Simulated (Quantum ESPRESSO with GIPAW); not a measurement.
# Reading a static ¹¹³Cd powder pattern: CdCl₂

CdCl₂ in the trigonal space group R3̄m. GIPAW with PBEsol, as programmed for Quantum ESPRESSO, gave the shielding tensors, after the atoms had been relaxed in the given cell. The plot shows what the Cd site would give in a powder that doesn't spin, from the shielding tensor alone; couplings to other nuclei are left out, and 2.0 ppm of broadening is added. No reference line is used, so all values count from the isotropic shift.

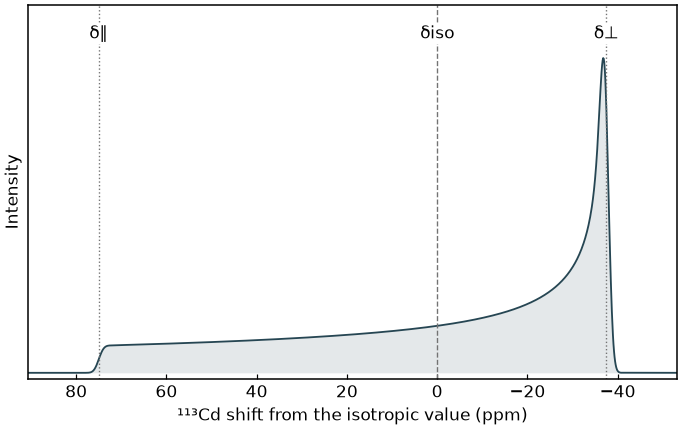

Each Cd atom has six Cl at 2.63 Å. Two of the three principal shifts coincide, so the pattern has one high edge at δ⊥ = −37.5 ppm, where the field lies across the unique axis, and runs out at δ∥ = 75.0 ppm, where it lies along it. Far more crystallites have the axis across the field than along it, which is why the edge at δ⊥ is the high one. The span is 112.5 ppm. Fast spinning at the magic angle would gather all this into one line at zero, the mean of the three.

Values given without a source come from calculations.

Measured cost of this study's runs, whether or not they are used above (PBEsol, CdCl2, 3 atoms, k-mesh 8×8×8, cutoff 55 Ry), all on 4 MPI ranks of Arm Neoverse V1, shared host:

| program | run | wall time |
| --- | --- | --- |
| Quantum ESPRESSO's pw.x | SCF | 91 s |
| Quantum ESPRESSO's gipaw.x | NMR shieldings | 15 min |

Each time is that of one step. Some steps read the files of earlier runs, which need not all be listed here.

[This study's Quantum ESPRESSO runs used a patched development version (8.0dev).]
